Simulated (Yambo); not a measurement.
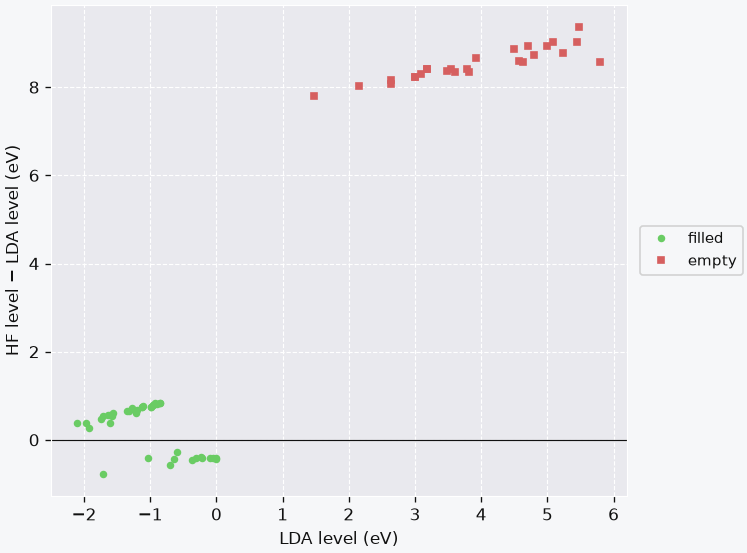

Change of each level from LDA to HF against its LDA energy, both sets counted from their own valence top.

System: BaC₂, space group I4/mmm (No. 139), 3 atoms in the primitive cell; a = 4.407 Å, c = 7.269 Å (tetragonal axes). Starting point: LDA, PseudoDojo 0.4.1 SR LDA standard, no spin polarisation, no spin-orbit coupling, 4×4×4 k mesh, 1116 eV cutoff, fixed occupations (Yambo). Many-body step: HF with cutoff of exchange and Vxc 82 Ry.

Question: What does HF do to the gap?

Answer: Over the k points that were corrected, the smallest gap goes from 1.48 eV in LDA (N to X) to 9.28 eV in HF (Γ to X), a change of +7.80 eV (+529 %).

Question: Is the correction a rigid shift of the empty levels?

Answer: Counted from the valence top, the lowest empty level moves by +7.80 eV at X, +8.42 eV at Γ and +8.58 eV at N; over the 13 points that were corrected the shifts run from +7.80 to +8.58 eV: a spread of 0.78 eV on a mean of 8.27 eV, so one scissor shift doesn't describe this level. Only two empty levels a point were corrected, so a higher one could drop under them. The top filled level also moves against the valence top, by +0.85 eV at Γ.

| k point | LDA direct gap (eV) | HF direct gap (eV) |
| --- | --- | --- |
| X | 2.18 | 9.35 |
| Γ | 4.03 | 11.61 |
| N | 4.64 | 13.62 |

Hartree-Fock has no screening and overstates gaps by far. The k mesh is coarse (spacing up to 0.50 Å⁻¹), so the values aren't converged. This release of the barium file is off. Spin-orbit coupling is left out, which matters for Ba. The cell comes from a database of computed structures, and whether it is the stable form of this composition wasn't checked.

Cost: a run of the Yambo calculation behind this (3 atoms in its input) needed 27 s of wall time on one thread of Arm Neoverse V2. The host was shared with other jobs, which can slow a run. The ground-state run before it isn't counted.
